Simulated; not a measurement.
System: a free Dy atom, configuration [Xe] 4f10 6s2 (open shells shared over both j by 2j + 1). Theory: Dirac Kohn-Sham, LDA (Slater exchange, Perdew-Wang correlation), spin-unpolarised, spherical densities, finite nucleus (computed with the in-house radial solver).

```
Z 66
configuration [Xe] 4f10 6s2 5d0 6p0
relativity Dirac
functional lda,pw
spin unpolarised
j_filling average
nucleus finite rms 5.2218 fm
c 137.035999084
```

Wanted: the electron density ρ(r) on a logarithmic scale.

The density falls from 420000 electrons/bohr³ at the inner end (r = 0.00076 bohr) to 0.001 at r = 5.13 bohr, a common measure of the size of an atom or ion. The steps in the slope mark the shells; the radial density has its minima at 0.028, 0.12 and 0.35 bohr.

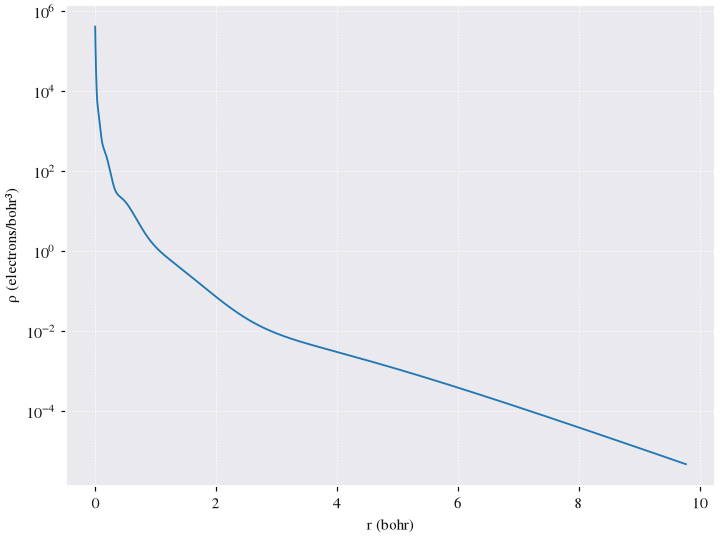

Cost: the run behind this took 0.24 s of wall time on one thread (processor not recorded).
